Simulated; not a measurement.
# The cluster B₄P₄−: geometry, orbitals and charge

What does the cluster B₄P₄− look like as a doublet, and where do its frontier electrons sit?

Method: UKS PBE0-D4/def2-TZVPD; program: unnamed code, Gaussian basis.

Plan: a search for the lowest solution at PBE0-D4/def2-SVP; a single point at PBE0-D4/def2-TZVPD.

6 further runs of the same task are left out: 4 that didn't finish, 2 set aside as unsound or not needed. Runs told in other sessions of the task aren't counted.

**1. The geometry**

The geometry is that of the doublet, from an earlier relaxation (B3LYP-D4/def2-SVPD). At that level it is the lowest of the isomers that a small search found.

8 atoms, charge -1, spin multiplicity 2.

Atoms are counted from 1 here; the program's logs count them from 0.

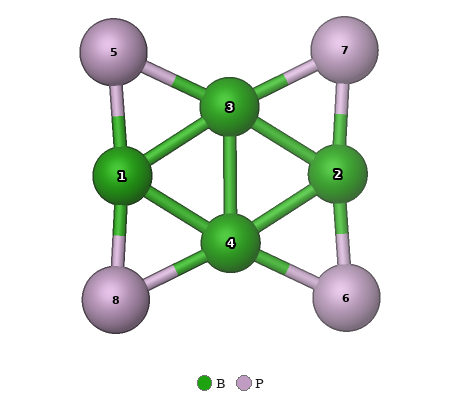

The geometry (boron green, phosphorus pink); atoms are numbered from 1 in the order of the file.

The ion is computed in the gas phase, without counter-ions or solvent.

Bonds by kind at the end (by distance):

| bond | count | shortest (Å) | longest (Å) |
| --- | --- | --- | --- |
| B–P | 8 | 1.805 | 1.883 |
| B–B | 5 | 1.869 | 1.981 |

**2. Searching for the lowest solution, PBE0-D4/def2-SVP**

start.molden holds the orbitals of an earlier run on this state, given as this run's starting guess.

Input file in.yaml:

```yaml
crystal:
  periodic: [false, false, false]
  atoms:
    - {symbol: B, position_ang: [-1.100397, 1.139587, -0.053006]}
    - {symbol: B, position_ang: [1.100980, -1.140172, 0.052934]}
    - {symbol: B, position_ang: [0.712822, 0.687080, -0.029021]}
    - {symbol: B, position_ang: [-0.713037, -0.686905, 0.029124]}
    - {symbol: P, position_ang: [0.117135, 2.471306, -0.118612]}
    - {symbol: P, position_ang: [-0.117197, -2.471832, 0.100864]}
    - {symbol: P, position_ang: [2.476538, 0.028500, 0.012663]}
    - {symbol: P, position_ang: [-2.476852, -0.027563, 0.005063]}
basis:
  gaussian: {orbitals: def2-SVP, initial_orbitals: start.molden}
total_charge: -1
magnetization: {spin_polarized: true, initial_magnetization: 1}
hamiltonian: {xc: pbe0, dispersion: d4}
output: {orbitals: {seedname: orbitals}}
```

The run is started by

```sh
dft run in.yaml --threads 4 --pin off --events-out ev --progress --plain --max-ram 4787MiB
```

Output:

```text
Functional definition: PBE0
  name "PBE0"
  cite "Adamo & Barone, J. Chem. Phys. 110, 6158 (1999) doi:10.1063/1.478522"
  cite "Perdew, Burke & Ernzerhof, Phys. Rev. Lett. 77, 3865 (1996) doi:10.1103/PhysRevLett.77.3865"
  parent pbe
  parameter a = 0.25
  parameter kappa = 0.804
  parameter beta = 0.06672455060314922
  exchange = (1 - a)*pbe_x(kappa = kappa, mu = beta*pi^2/3) + a*exact_x
  correlation = pbe_c(beta = beta)
1209 factors; integrals over basis functions are off by at most 9.2e-4 eV
mean field evaluation 1: about -39831.0659 eV, gradient 3.2e0 eV
mean field evaluation 2: about -39831.1412 eV, gradient 7.0e-2 eV
mean field evaluation 4: about -39831.2442 eV, gradient 4.9e-4 eV
mean field evaluation 8: about -39829.3806 eV, gradient 1.6e1 eV
mean field evaluation 16: about -39831.2442 eV, gradient 1.4e-2 eV
mean field evaluation 32: about -39830.1544 eV, gradient 4.7e0 eV
mean field -39831.24416882 eV, -1463.7712246171 hartree, gradient 2.4e-5 eV, S^2 0.778278; 5 other end points of the search recorded, 0 dependent functions left out
reference -39831.24419396 eV, -1463.7712255412 hartree; 41, 40 occupied and 87, 88 virtual orbitals, 1209 factors
Total energy: -39831.72728176 eV, -1463.7889786902 hartree
```

Wall time 10 s (4 threads of Arm Neoverse N1, shared host).

Report: HOMO -1.67 eV, LUMO 0.28 eV (over both spins); ⟨S²⟩ 0.778 (pure: 0.75).

**3. Single point, PBE0-D4/def2-TZVPD**

Edit in.yaml of step 2 so:

```diff
@@ -12,3 +12,3 @@
 basis:
-  gaussian: {orbitals: def2-SVP, initial_orbitals: start.molden}
+  gaussian: {orbitals: def2-TZVPD, initial_orbitals: start.molden}
 total_charge: -1
@@ -16,2 +16,3 @@
 hamiltonian: {xc: pbe0, dispersion: d4}
+scf: {omitted_lower_state_checks: [starts]}
 output: {orbitals: {seedname: orbitals}}
```

The command is unchanged.

Output:

```text
Functional definition: PBE0
  name "PBE0"
  cite "Adamo & Barone, J. Chem. Phys. 110, 6158 (1999) doi:10.1063/1.478522"
  cite "Perdew, Burke & Ernzerhof, Phys. Rev. Lett. 77, 3865 (1996) doi:10.1103/PhysRevLett.77.3865"
  parent pbe
  parameter a = 0.25
  parameter kappa = 0.804
  parameter beta = 0.06672455060314922
  exchange = (1 - a)*pbe_x(kappa = kappa, mu = beta*pi^2/3) + a*exact_x
  correlation = pbe_c(beta = beta)
these checks for a lower state are left out or cut short: starts
1828 factors; their error is unknown
mean field evaluation 1: about -39842.3151 eV, gradient 1.1e2 eV
mean field evaluation 2: about -39846.2430 eV, gradient 4.2e0 eV
mean field evaluation 4: about -39846.5150 eV, gradient 2.4e-1 eV
mean field evaluation 8: about -39846.5156 eV, gradient 1.6e-5 eV
mean field -39846.51563426 eV, -1464.3324406206 hartree, gradient 1.3e-5 eV, S^2 0.779680; 0 other end points of the search recorded, 0 dependent functions left out
reference -39846.51566796 eV, -1464.3324418593 hartree; 41, 40 occupied and 279, 280 virtual orbitals, 1828 factors
Total energy: -39846.99875576 eV, -1464.3501950083 hartree
Checks for a lower state left out: starts
```

Run time: 50 s. Hardware: 4 threads of Arm Neoverse N1, shared host; peak memory 1.6 GiB.

From the report: HOMO -1.85 eV, LUMO 0.08 eV (over both spins); ⟨S²⟩ 0.780 (pure: 0.75).

Mulliken charges, from this run's orbitals:

| atom | value (e) |
| --- | --- |
| B1 | 0.15 |
| B2 | 0.15 |
| B3 | 0.53 |
| B4 | 0.53 |
| P5 | -0.59 |
| P6 | -0.59 |
| P7 | -0.59 |
| P8 | -0.59 |

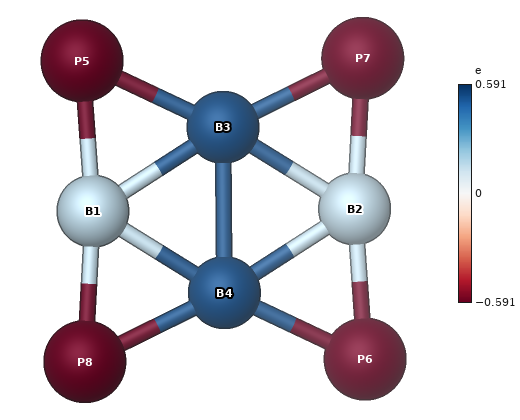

Mulliken charges, from this run's orbitals, as colours on the atoms.

Mulliken spin populations:

| atom | value (e) |
| --- | --- |
| B1 | -0.08 |
| B2 | -0.08 |
| B3 | -0.11 |
| B4 | -0.11 |
| P5 | 0.35 |
| P6 | 0.35 |
| P7 | 0.35 |
| P8 | 0.35 |

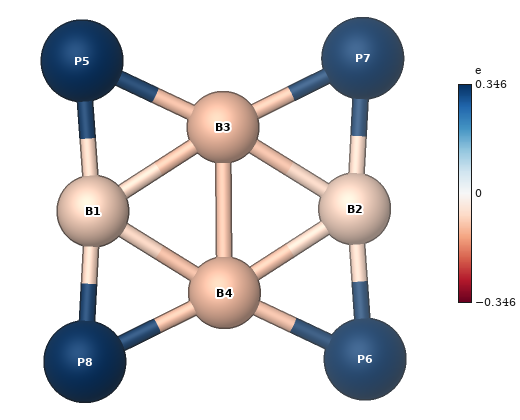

Mulliken spin populations, as colours on the atoms.

Largest Mayer bond orders: B1–P5 1.17; B1–P8 1.17; B2–P6 1.17; B2–P7 1.17; B3–P5 0.88; B3–P7 0.88; B4–P6 0.88; B4–P8 0.88; B3–B4 0.62; B1–B2 0.18.

**4. What came out**

```
                                          quantity                          value
                                       point group                            D2h
                                    commonest bond  B–P, 8 of mean length 1.844 Å
HOMO, LUMO at PBE0-D4/def2-TZVPD (over both spins)                 -1.85, 0.08 eV
                                              ⟨S²⟩                          0.780
```

**Reading.** No usable vibrations, so a minimum isn't proven. Whether this spin is the lowest isn't tested here.
